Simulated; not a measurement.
# Bands by layer and vacuum level of bilayer AlCl3

How far below the vacuum do the levels of bilayer AlCl3 lie, and where along the normal do they sit?

Program: an electronic-structure code. Level of theory: DFT, PBEsol, plane-wave PAW, default files, scalar-relativistic. Results are calculated unless marked as measured.

## Step 1: Starting point

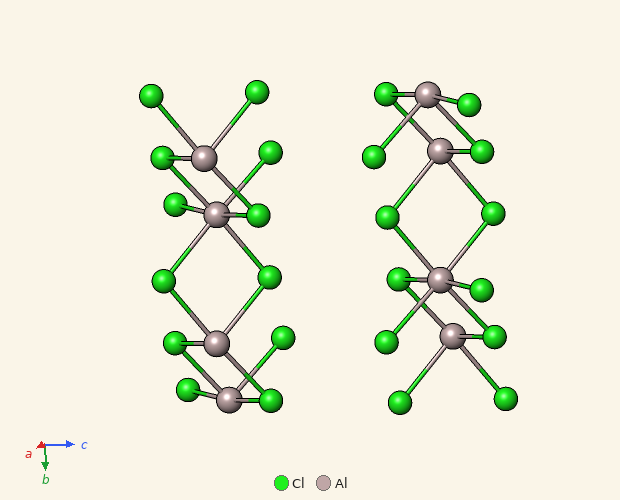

Start, viewed from the side, with the c axis across the page; chlorine green, aluminium light grey. 1×2×1 cells are drawn.

The cell holds 16 atoms: 12 Cl and 4 Al. Cell: a = 5.910 Å, b = 5.910 Å, c = 23.481 Å, α = 90.0°, β = 90.0°, γ = 120.0°. It derives from AlCl3. How the cell was made: sheets cut from a layered crystal; 2 sheets. Regions: L1, 3 atoms (3 Cl); L2, 2 atoms (2 Al); L3, 3 atoms (3 Cl); rest, 8 atoms (6 Cl and 2 Al). Vacuum lies along c.

## Step 2: Relaxing the atoms

The cut or typed positions aren't at rest, and spectra shift with geometry, so the relaxation comes first. A dispersion term is on, which sets the spacing of the sheets.

input.yaml reads:

```yaml
crystal:
  lattice:
    - [5.909952453, 0.0, 0.0]
    - [-2.950927294, 5.120504478, 0.0]
    - [0.0, 0.0, 23.481368581]
  atoms:
    - { symbol: Cl, position: [0.489917351, 0.489917351, 0.680597833] }
    - { symbol: Cl, position: [0.206195683, 0.848815683, 0.680224851] }
    - { symbol: Cl, position: [0.848815683, 0.206195683, 0.680224851] }
    - { symbol: Al, position: [0.515090402, 0.182690402, 0.624327298] }
    - { symbol: Al, position: [0.182690402, 0.515090402, 0.624327298] }
    - { symbol: Cl, position: [0.848965121, 0.49158512, 0.568429745] }
    - { symbol: Cl, position: [0.491585121, 0.84896512, 0.568429745] }
    - { symbol: Cl, position: [0.207863453, 0.207863453, 0.568056763] }
    - { symbol: Cl, position: [0.81547215, 0.81547215, 0.431943237] }
    - { symbol: Cl, position: [0.531750482, 0.174370482, 0.431570255] }
    - { symbol: Cl, position: [0.174370482, 0.531750482, 0.431570255] }
    - { symbol: Al, position: [0.840645201, 0.508245201, 0.375672702] }
    - { symbol: Al, position: [0.508245201, 0.840645201, 0.375672702] }
    - { symbol: Cl, position: [0.17451992, 0.81713992, 0.319775149] }
    - { symbol: Cl, position: [0.81713992, 0.17451992, 0.319775149] }
    - { symbol: Cl, position: [0.533418252, 0.533418252, 0.319402167] }
kpoints:
  mp_grid: { grid: [3, 3, 1] }
scf:
  occupations: { method: fermi_dirac, width: 0.02 }
  n_extra_bands: 13
hamiltonian:
  xc: pbesol
  pseudopotentials: { kind: paw }
  dispersion: d3bj
output:
  forces: true
  write_potential: true
  volumetric_format: []
relax:
  f_tol: 0.03
  max_steps: 45
  cell: { fix: [c, alpha, beta] }
```

The run is started by

```bash
> dft run input.yaml --threads 4 --pin off --max-ram 12288MiB --backend cpu --events-out ev --progress --plain --runs-dir out
```

Numbers of over 12 decimals in the logs are rounded to 6 here.

What it wrote:

```text
scf.n_extra_bands = 13 over 48 filled bands (N_el = 96.0): the run solves 61 bands
Engine: dft, x86_64-unknown-linux-gnu
Pseudopotentials: kind: paw
Pseudopotential: Cl, paw, valence charge 7, recommended cutoff 420 eV (normal), Cl.paw
Pseudopotential: Al, paw, valence charge 3, recommended cutoff 420 eV (normal), Al.paw
Functional definition: PBEsol
  exchange = pbesol_x
  correlation = pbesol_c
Crystal: 16 atoms, lattice volume = 710.592 Å³
Basis set: ecut = 420 eV, 13807 PW (Γ), exchange–correlation on 80×80×320 points (8 copies of the dense FFT grid, shifted against one another)
Bands: 61, of which v1, the nominal top of the filled ones, is band 48 counted from 1 (47 counted from 0)
Symmetry: 4 space group operations
Space group: C2/m (ITA 12), of the structure as read, at distance tolerance 8.9e-5 Å
k-points: 4 of 9
Non-local potential: Cl, projectors of the file, l = 0: 2, l = 1: 2, l = 2: 2
Non-local potential: Al, projectors of the file, l = 0: 2, l = 1: 2, l = 2: 1
PAW form: soft (Blöchl's): semilocal exchange-correlation on the pseudo side does not see the compensation charge
PAW frozen core: Cl, regenerated for the run's functional, and the local potential with it (the file was generated under x = pbe(κ = 0.804, μ = 0.219515), c = pbe(β = 0.066725))
PAW frozen core: Al, regenerated for the run's functional, and the local potential with it (the file was generated under x = pbe(κ = 0.804, μ = 0.219515), c = pbe(β = 0.066725))
PAW one-centre angular grid: Cl, 110 points (default); XC on 64 Gauss nodes
PAW one-centre angular grid: Al, 110 points (default); XC on 64 Gauss nodes
Initial density: superposition of atomic densities (neutral atoms: chi_scale 0, normalization atom), corrected by the library's trained network
Initial wavefunctions: pseudopotential atomic-orbital guess
Functional: x = pbesol(κ = 0.804, μ = 0.123457), c = pbesol(β = 0.046)
SCF iter   1: F=—  HF=-14854.746813 eV  |F-HF|=—  |Δ(HF+E_count)|=         —  Δρ=2.97e-3  dr2=8.96e-2  ethr=1.77e-3  ⟨swp⟩=12.5  Hψ=1566  notcnv=0  defer=1
preconditioner: auto → Resta (q_TF=auto, 1.954 Å⁻¹)  ε∞=2.3  [insulator: Δε(μ)=5.540 eV  Ē_g=12.130 eV  σ=0.020 eV  W_gap=1.00  n_scr=80 (ndim 8)  ℏωp=13.6 eV  f_vac=0.497  D(μ)=0.00/eV (n_scr^D=0)  ε∞_Penn≈2.3  vacuum switching on, ρ_ref=1.1e-2 e/Å³]
SCF iter   2: F=—  HF=-14854.722609 eV  |F-HF|=—  |Δ(HF+E_count)|=   2.42e-2  Δρ=1.01e-3  dr2=6.16e-3  ethr=9.33e-5  ⟨swp⟩=2.5  Hψ=452  notcnv=0  defer=36
SCF iter   3: F=—  HF=-14854.722899 eV  |F-HF|=—  |Δ(HF+E_count)|=   2.91e-4  Δρ=3.73e-4  dr2=7.39e-4  ethr=6.42e-6  ⟨swp⟩=2.8  Hψ=418  notcnv=0  defer=36
SCF iter   4: F=—  HF=-14854.723130 eV  |F-HF|=—  |Δ(HF+E_count)|=   2.31e-4  Δρ=7.87e-5  dr2=8.66e-5  ethr=7.70e-7  ⟨swp⟩=3.0  Hψ=376  notcnv=0  defer=36
SCF iter   5: F=—  HF=-14854.723300 eV  |F-HF|=—  |Δ(HF+E_count)|=   1.70e-4  Δρ=2.23e-5  dr2=5.20e-6  ethr=9.02e-8  ⟨swp⟩=2.5  Hψ=357  notcnv=0  defer=36
SCF iter   6: F=—  HF=-14854.723303 eV  |F-HF|=—  |Δ(HF+E_count)|=   2.55e-6  Δρ=8.59e-6  dr2=5.99e-7  ethr=5.41e-9  ⟨swp⟩=2.2  Hψ=391  notcnv=0  defer=36
SCF iter   7: F=-14854.723304 eV  HF=-14854.723303 eV  |F-HF|=2.31e-8  |Δ(HF+E_count)|=   6.62e-7  Δρ=1.40e-6  dr2=1.68e-8  ethr=1.04e-10  ⟨swp⟩=10.0  Hψ=1848  notcnv=0
SCF 1 converged in 7 iterations: F = -14854.723304 eV  dr2 = 1.68e-8
  greatest PAW one-centre occupation: 0.907 electrons in one spin orbital (limit 2), on the Cl atom at site 8 (counted from 0), in its partial waves of l = 0
relax step   1: F+E_penalty+E_count = -14854.72330352 eV  Δ(F+E_penalty+E_count) = +0.000e0 eV  max|allowed force component| = 1.377e-1 eV/Å  Δτ_max = 0.0000 Å  P = -0.031 GPa  Ω = 710.592 Å³  fix = [c, alpha, beta]  reactions: c +0.251 GPa; alpha -0.022, beta -0.022 GPa/rad  (7 SCF iters, dr2 threshold 1.00e-7 eV, accepted)
Crystal: 16 atoms, lattice volume = 694.112 Å³
Basis set: ecut = 420 eV, 13539 PW (Γ), exchange–correlation on 80×80×320 points (8 copies of the dense FFT grid, shifted against one another)
Initial density: handed on by an earlier stage of this run
Initial wavefunctions: those handed on with the density
iter 1 solved again at ethr=1.90e-4 eV; its pass at ethr=3.10e-3 eV (dr2=1.82e-1 eV) is discarded
SCF iter   1: F=—  HF=-14854.741946 eV  |F-HF|=—  |Δ(HF+E_count)|=         —  Δρ=6.46e-3  dr2=1.87e-1  ethr=1.90e-4  ⟨swp⟩=4.5  Hψ=1292  notcnv=0
preconditioner: auto → Resta (q_TF=auto, 1.962 Å⁻¹)  ε∞=2.3  [insulator: Δε(μ)=5.433 eV  Ē_g=12.217 eV  σ=0.020 eV  W_gap=1.00  n_scr=80 (ndim 8)  ℏωp=13.8 eV  f_vac=0.508  D(μ)=0.00/eV (n_scr^D=0)  ε∞_Penn≈2.3  vacuum switching on, ρ_ref=1.1e-2 e/Å³]
SCF iter   2: F=—  HF=-14854.717639 eV  |F-HF|=—  |Δ(HF+E_count)|=   2.43e-2  Δρ=3.13e-3  dr2=3.57e-2  ethr=1.90e-4  ⟨swp⟩=3.8  Hψ=436  notcnv=0
SCF iter   3: F=—  HF=-14854.716062 eV  |F-HF|=—  |Δ(HF+E_count)|=   1.58e-3  Δρ=9.82e-4  dr2=6.86e-3  ethr=3.72e-5  ⟨swp⟩=4.2  Hψ=463  notcnv=0
SCF iter   4: F=—  HF=-14854.715439 eV  |F-HF|=—  |Δ(HF+E_count)|=   6.23e-4  Δρ=1.47e-4  dr2=6.40e-5  ethr=7.15e-6  ⟨swp⟩=2.2  Hψ=429  notcnv=0
SCF iter   5: F=—  HF=-14854.715631 eV  |F-HF|=—  |Δ(HF+E_count)|=   1.92e-4  Δρ=2.67e-5  dr2=5.88e-6  ethr=6.67e-8  ⟨swp⟩=2.0  Hψ=419  notcnv=0
SCF iter   6: F=-14854.715632 eV  HF=-14854.715632 eV  |F-HF|=7.38e-8  |Δ(HF+E_count)|=   8.98e-7  Δρ=6.39e-6  dr2=3.63e-7  ethr=1.23e-9  ⟨swp⟩=11.0  Hψ=2089  notcnv=0
SCF 2 converged in 6 iterations: F = -14854.715632 eV  dr2 = 3.63e-7
  greatest PAW one-centre occupation: 0.908 electrons in one spin orbital (limit 2), on the Cl atom at site 10 (counted from 0), in its partial waves of l = 0
relax step   2: F+E_penalty+E_count = -14854.71563210 eV  Δ(F+E_penalty+E_count) = +7.671e-3 eV  max|allowed force component| = 2.113e-1 eV/Å  Δτ_max = 0.1587 Å  P = +0.039 GPa  Ω = 694.112 Å³  energy of the carried Pulay correction = +5.261e-4 eV  fix = [c, alpha, beta]  (6 SCF iters, dr2 threshold 1.18e-6 eV, rejected (line search))
Crystal: 16 atoms, lattice volume = 701.935 Å³
Basis set: ecut = 420 eV, 13663 PW (Γ), exchange–correlation on 80×80×320 points (8 copies of the dense FFT grid, shifted against one another)
iter 1 solved again at ethr=9.61e-5 eV; its pass at ethr=3.10e-3 eV (dr2=9.22e-2 eV) is discarded
SCF iter   1: F=—  HF=-14854.760605 eV  |F-HF|=—  |Δ(HF+E_count)|=         —  Δρ=4.62e-3  dr2=9.97e-2  ethr=9.61e-5  ⟨swp⟩=4.5  Hψ=1165  notcnv=0
[...]
SCF iter   7: F=—  HF=-14854.746322 eV  |F-HF|=—  |Δ(HF+E_count)|=   1.22e-7  Δρ=1.28e-6  dr2=1.38e-8  ethr=1.72e-10  ⟨swp⟩=2.0  Hψ=396  notcnv=0
SCF iter   8: F=—  HF=-14854.746322 eV  |F-HF|=—  |Δ(HF+E_count)|=   2.13e-8  Δρ=2.90e-7  dr2=5.36e-10  ethr=1.44e-11  ⟨swp⟩=2.0  Hψ=436  notcnv=0
SCF iter   9: F=-14854.746322 eV  HF=-14854.746322 eV  |F-HF|=5.82e-11  |Δ(HF+E_count)|=  6.02e-10  Δρ=6.70e-8  dr2=3.77e-11  ethr=1.00e-12  ⟨swp⟩=7.0  Hψ=1365  notcnv=0
SCF 3 converged in 9 iterations: F = -14854.746322 eV  dr2 = 3.77e-11
  greatest PAW one-centre occupation: 0.907 electrons in one spin orbital (limit 2), on the Cl atom at site 10 (counted from 0), in its partial waves of l = 0
relax step   3: F+E_penalty+E_count = -14854.74632205 eV  Δ(F+E_penalty+E_count) = -2.302e-2 eV  max|allowed force component| = 3.156e-2 eV/Å  Δτ_max = 0.0520 Å  P = -0.024 GPa  Ω = 701.935 Å³  energy of the carried Pulay correction = +2.748e-4 eV  fix = [c, alpha, beta]  reactions: c -0.046 GPa; alpha -0.016, beta -0.016 GPa/rad  (9 SCF iters, accepted)
[...]
relax step   4: F+E_penalty+E_count = -14854.74771062 eV  Δ(F+E_penalty+E_count) = -1.389e-3 eV  max|allowed force component| = 9.046e-3 eV/Å  Δτ_max = 0.0200 Å  P = +0.010 GPa  Ω = 700.481 Å³  energy of the carried Pulay correction = +3.213e-4 eV  fix = [c, alpha, beta]  reactions: c +0.002 GPa; alpha +0.001, beta +0.001 GPa/rad  (6 SCF iters, dr2 threshold 6.22e-8 eV, accepted)
Initial wavefunctions: pseudopotential atomic-orbital guess (no wavefunctions were taken with the density)
iter 1 solved again at ethr=1.07e-7 eV; its pass at ethr=3.10e-3 eV (dr2=1.03e-4 eV) is discarded
SCF iter   1: F=—  HF=-14854.747278 eV  |F-HF|=—  |Δ(HF+E_count)|=         —  Δρ=4.03e-6  dr2=1.64e-8  ethr=1.07e-7  ⟨swp⟩=6.2  Hψ=2370  notcnv=0
eigensolver tolerance schedule: the retry pair's looser diagonalisation over-reported the residual by 6270.46 of it (diagonalisation noise at 0.28 of the residual, at the tolerance the schedule requests for it); recorded, not acted on — ethr = c·dr2/N_el stays at c = 1.0e-1
preconditioner: auto → Resta (q_TF=auto, 1.959 Å⁻¹)  ε∞=2.3  [insulator: Δε(μ)=5.531 eV  Ē_g=12.195 eV  σ=0.020 eV  W_gap=1.00  n_scr=80 (ndim 8)  ℏωp=13.7 eV  f_vac=0.502  D(μ)=0.00/eV (n_scr^D=0)  ε∞_Penn≈2.3  vacuum switching on, ρ_ref=1.1e-2 e/Å³]
SCF iter   2: F=—  HF=-14854.747393 eV  |F-HF|=—  |Δ(HF+E_count)|=   1.16e-4  Δρ=2.08e-6  dr2=7.76e-9  ethr=1.70e-11  ⟨swp⟩=4.2  Hψ=740  notcnv=0
SCF iter   3: F=—  HF=-14854.747393 eV  |F-HF|=—  |Δ(HF+E_count)|=   1.82e-8  Δρ=8.51e-7  dr2=9.74e-10  ethr=8.08e-12  ⟨swp⟩=2.0  Hψ=381  notcnv=0
SCF iter   4: F=—  HF=-14854.747393 eV  |F-HF|=—  |Δ(HF+E_count)|=   4.27e-9  Δρ=1.23e-7  dr2=2.55e-10  ethr=1.01e-12  ⟨swp⟩=2.2  Hψ=414  notcnv=0
SCF iter   5: F=-14854.747393 eV  HF=-14854.747393 eV  |F-HF|=3.27e-11  |Δ(HF+E_count)|=  1.46e-11  Δρ=4.15e-8  dr2=2.77e-11  ethr=1.00e-12  ⟨swp⟩=11.5  Hψ=1373  notcnv=0
SCF 5 converged in 5 iterations: F = -14854.747393 eV  dr2 = 2.77e-11
relax step   5: F+E_penalty+E_count = -14854.74739328 eV  Δ(F+E_penalty+E_count) = +3.173e-4 eV  max|allowed force component| = 9.059e-3 eV/Å  Δτ_max = 0.0000 Å  P = +0.009 GPa  Ω = 700.481 Å³  fix = [c, alpha, beta]  reactions: c +0.002 GPa; alpha +0.001, beta +0.001 GPa/rad  stress off target by 1.37e-2 GPa on what of the cell is left free  SCF on the basis re-selected at this cell (its energy is not comparable with the rows above)  (5 SCF iters)
basis re-selected at this cell: Δ(F+E_penalty+E_count) = +3.173e-4 eV, ΔP = -0.001 GPa vs the last step (what re-selecting the basis moved, of the pressure what is left beyond the Pulay correction that the steps carried, after the strain that the cell walked since its last selection, with what the two solves' SCF thresholds leave and, on support functions, any second-order correction that the steps lacked; it is no m [...]
SCF converged after 5 iterations
Free energy (F): -14854.747393 eV
Harris-Foulkes:  -14854.747393 eV  (|F-HF|=3.27e-11)
Internal energy: -14854.747393 eV  (E = F + TS)
E sigma→0 (E₀):  -14854.747393 eV
Fermi energy:    -0.118346 eV
--- Per-component energies (eV) ---
  E_band       = -738.467091
  E_kinetic    = 2038.292083
  E_local      = -34108.659926  (includes V_loc(G=0)·N_el)
  E_nonlocal   = 383.793592
  E_hartree    = 16253.608410
  E_xc         = -1433.341254
  E_vxc        = -1578.881791  (∫ρ·V_xc dr)
  E_paw        = -9518.866043  (= ΣΔE_a)
  E_vpaw       = 19.771164  (= ΣTr[D̂ρ^β])
  E_aug_tail   = 0.001118  (compensation charges beyond the density's cutoff)
  E_ewald      = 11531.717499
  E_disp       = -2.310613  (pairwise vdW)
  E_core_change = 1.017741  (= ΣΔE_core)
  E_smearing   = -0.000000  (= −TS)
  E_closure    = 0.000000  (closes the sum)
  Σ components = -14854.747393   (vs F -14854.747393, Δ=0.00e0)
--- Forces (eV/Å), atoms counted from 1 ---
  atom   1  Cl     0.00089507     0.00154889     0.00540739
  atom   2  Cl     0.00013974     0.00024037     0.00174963
  atom   3  Cl     0.00013849     0.00024109     0.00174963
  atom   4  Al     0.00012871    -0.00412051     0.00319068
  atom   5  Al    -0.00363436    -0.00194592     0.00319068
  atom   6  Cl     0.00048786     0.00183812    -0.00905916
  atom   7  Cl     0.00134900     0.00134049    -0.00905916
  atom   8  Cl     0.00066691     0.00115406    -0.00821289
  atom   9  Cl    -0.00066691    -0.00115406     0.00821289
  atom  10  Cl    -0.00134900    -0.00134049     0.00905916
  atom  11  Cl    -0.00048786    -0.00183812     0.00905916
  atom  12  Al     0.00363436     0.00194592    -0.00319068
  atom  13  Al    -0.00012871     0.00412051    -0.00319068
  atom  14  Cl    -0.00013849    -0.00024109    -0.00174963
  atom  15  Cl    -0.00013974    -0.00024037    -0.00174963
  atom  16  Cl    -0.00089507    -0.00154889    -0.00540739
  max |Σ_I F_I| component: 1.73e-18 eV/Å
--- Stress (GPa, compression-positive) ---
        0.011912       0.001014      -0.000578
        0.001014       0.013080      -0.001000
       -0.000578      -0.001000       0.001620
  P = ⅓ Tr σ = 0.0089 GPa (0.089 kbar)
--- Band table (eV) ---
  k-point 0: bands = [... 44 lower, -2.9251, -2.9222, -2.8931, -2.8868, 2.7427, 2.7555, 2.8138, 3.2363, ... 9 higher]
  k-point 1: bands = [... 44 lower, -3.1098, -3.0715, -2.9967, -2.9247, 2.6451, 2.9134, 3.3125, 3.3988, ... 9 higher]
  k-point 2: bands = [... 44 lower, -3.0206, -2.9965, -2.9453, -2.9169, 2.7158, 2.7620, 2.8788, 2.9216, ... 9 higher]
  k-point 3: bands = [... 44 lower, -3.1253, -3.0842, -3.0432, -2.8854, 2.7045, 2.8590, 3.3446, 3.3712, ... 9 higher]
--- Relaxed structure (4 steps of the walk, 3 accepted, 1 SCFs on fresh bases) ---
  F+E_penalty+E_count = -14854.74739328 eV   max|allowed force component| = 9.059e-3 eV/Å   (the final SCF, on the basis selected at the relaxed cell)
  cell:  # Å, volume = 700.4814 Å³
    - [5.868793, -0.00179478, 0]
    - [-2.931931, 5.083947, 0]
    - [0, 0, 23.481368581]
  atoms:
    - { symbol: Cl, position: [0.493060, 0.493060, 0.678648] }
    - { symbol: Cl, position: [0.204566, 0.849136, 0.678606] }
    - { symbol: Cl, position: [0.849136, 0.204566, 0.678606] }
    - { symbol: Al, position: [0.515577, 0.182428, 0.622012] }
    - { symbol: Al, position: [0.182428, 0.515577, 0.622012] }
    - { symbol: Cl, position: [0.849157, 0.494468, 0.565766] }
    - { symbol: Cl, position: [0.494468, 0.849157, 0.565766] }
    - { symbol: Cl, position: [0.204801, 0.204801, 0.565286] }
    - { symbol: Cl, position: [0.818535, 0.818535, 0.434714] }
    - { symbol: Cl, position: [0.528868, 0.174179, 0.434234] }
    - { symbol: Cl, position: [0.174179, 0.528868, 0.434234] }
    - { symbol: Al, position: [0.840908, 0.507759, 0.377988] }
    - { symbol: Al, position: [0.507759, 0.840908, 0.377988] }
    - { symbol: Cl, position: [0.174200, 0.818769, 0.321394] }
    - { symbol: Cl, position: [0.818769, 0.174200, 0.321394] }
    - { symbol: Cl, position: [0.530276, 0.530276, 0.321352] }
```

The job ended after 13 s (4 threads of Intel Xeon 6975P-C (Granite Rapids), shared host; peak memory 1.4 GiB; 45 s of CPU time).

Step by step:

```tsv
step	energy less that of the first step (eV)	largest force component (eV/Å)	pressure (GPa)	volume (Å³)
1	0.0000	0.1377	-0.03	710.59
2	0.0077	0.2112	0.04	694.11
3	-0.0230	0.0316	-0.02	701.94
4	-0.0244	0.0090	0.01	700.48
5*	-0.0241	0.0091	0.01	700.48
```

Relaxation steps marked * repeat the geometry before them on a plane-wave basis chosen anew for their cell, so energy and pressure can jump there. Relaxation step 2 was tried and not accepted.

The run keeps the 4 symmetry operations that it works with, so distortions that break them were not tested.

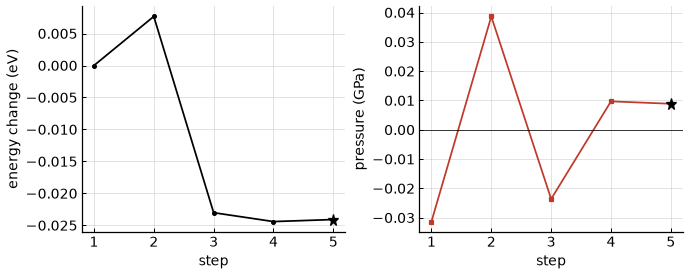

Energy and pressure along the relaxation. Stars mark steps on a basis chosen anew.

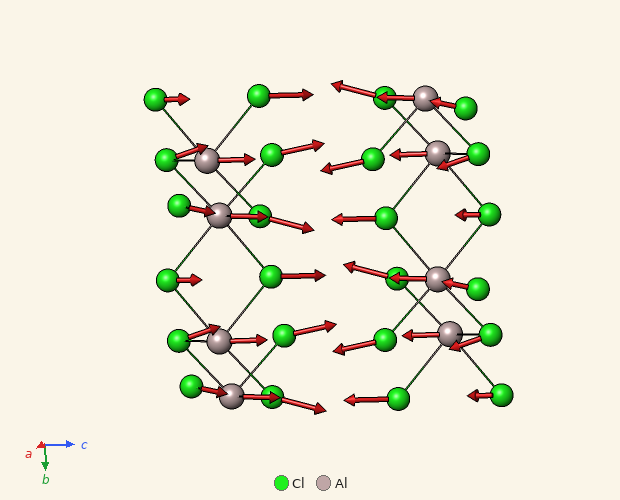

Displacements in the relaxation, exaggerated, measured against the changing cell; the longest in the cell stands for 0.07 Å. 1×2×1 cells are drawn.

```tsv
cell as run	before	after	change
a (Å)	5.910	5.869	-0.7 %
b (Å)	5.910	5.869	-0.7 %
γ (°)	119.95	119.99	+0.0 %
```

The atoms that moved most (Å, along periodic axes as changes of fractional coordinates times the final cell, across vacuum about the mean position):

```tsv
atom	dx	dy	dz	length
Cl8	-0.009	-0.016	-0.065	0.068
Cl9	0.009	0.016	0.065	0.068
Cl6	-0.007	0.015	-0.063	0.065
Cl11	0.007	-0.015	0.063	0.065
Cl10	-0.016	-0.001	0.063	0.065
Cl7	0.016	0.001	-0.063	0.065
Al12	0.003	-0.002	0.054	0.054
Al4	0.004	-0.001	-0.054	0.054
```

The relaxed structure:

```cif
data_structure
_symmetry_space_group_name_H-M 'P 1'
_symmetry_Int_Tables_number 1
_cell_length_a 5.8688
_cell_length_b 5.8688
_cell_length_c 23.4814
_cell_angle_alpha 90.000
_cell_angle_beta 90.000
_cell_angle_gamma 119.990
_cell_volume 700.48
loop_
_atom_site_label
_atom_site_type_symbol
_atom_site_fract_x
_atom_site_fract_y
_atom_site_fract_z
_atom_site_occupancy
Cl1 Cl 0.49306 0.49306 0.67865 1
Cl2 Cl 0.20457 0.84914 0.67861 1
Cl3 Cl 0.84914 0.20457 0.67861 1
Al4 Al 0.51558 0.18243 0.62201 1
Al5 Al 0.18243 0.51558 0.62201 1
Cl6 Cl 0.84916 0.49447 0.56577 1
Cl7 Cl 0.49447 0.84916 0.56577 1
Cl8 Cl 0.20480 0.20480 0.56529 1
Cl9 Cl 0.81853 0.81853 0.43471 1
Cl10 Cl 0.52887 0.17418 0.43423 1
Cl11 Cl 0.17418 0.52887 0.43423 1
Al12 Al 0.84091 0.50776 0.37799 1
Al13 Al 0.50776 0.84091 0.37799 1
Cl14 Cl 0.17420 0.81877 0.32139 1
Cl15 Cl 0.81877 0.17420 0.32139 1
Cl16 Cl 0.53028 0.53028 0.32135 1
```

A gap read on the k-mesh alone can miss the band edges.

Numbers from this step:

```yaml
free_energy: -14854.7474 eV
fermi_energy: -0.1183 eV
symmetry_operations: 4
pressure: 0.008871 GPa
gap_on_the_k_mesh: 5.531 eV
ionisation_potential_upper_face: 7.848 eV
upper_vacuum_level_less_the_lowest_empty_level_kohn_sham_affinity: 2.318 eV
ionisation_potential_lower_face: 7.848 eV
```

The relaxation ends with a largest force component of 0.0091 eV/Å.

[end of part 1 of 3]

[Logs are printed without paths, hosts, clocks, repeated set-up lines and the standing remarks that a program may print on its own settings, such as how far it seeks lower states.]

[Hosts, paths, dates, database ids (printed as entryN), source tags and the programs' standing remarks are cut or masked in the printed files.]

[Maps of the electrostatic potential energy from the program leave out the sawtooth potential of an applied field or a dipole correction, so their vacuum need not be flat; work functions include it.]
